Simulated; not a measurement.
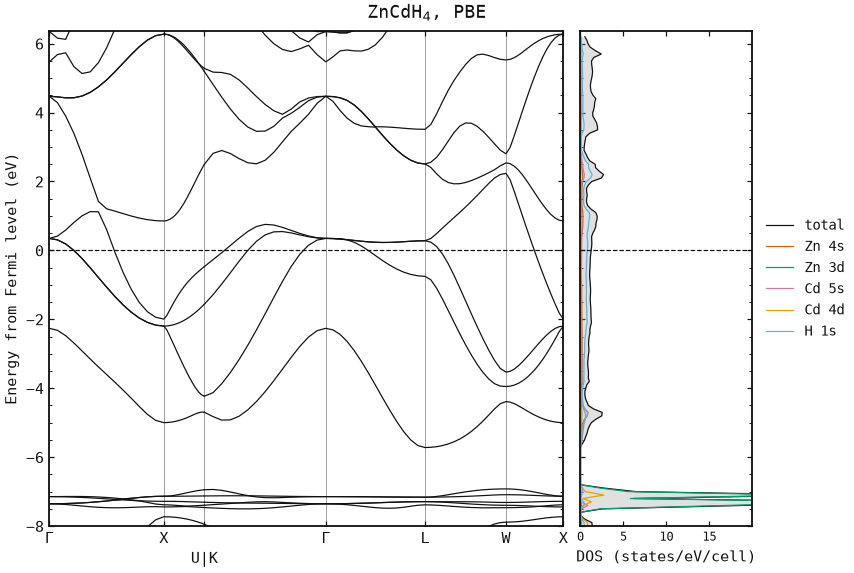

Band structure and density of states of ZnCdH₄, space group F-43m, 6 atoms in the cell. Computed with an electronic-structure code: DFT PBE, scalar-relativistic, plane waves, PAW, no spin polarisation, 10×10×10 k mesh, 420 eV cutoff, Gaussian smearing of 0.1 eV. Energies are counted from the Fermi level. The partial curves are projected on Löwdin-orthogonalised atomic shells; they sum to less than the total at higher energies, where shells without a projector contribute.

A metal: 3 bands cross the Fermi level along this path. Bands cross the Fermi level on Γ–X, K–Γ, Γ–L, L–W and W–X, and not on X–U. At Γ the nearest levels lie 2.26 eV below and 0.35 eV above the Fermi level. The density of states at the Fermi level is about 1.2 per eV and cell (mean within 0.25 eV), or 0.21 per atom.

The structure is an invented one, so it need not be a known or stable phase.

Run time: the PBE single point behind this (6 atoms in its input) took 37 s (wall time) on one thread of Intel Xeon 6975P-C (Granite Rapids), with a peak memory of 0.45 GiB. The host was shared, so the time is rough. The program was a development build.
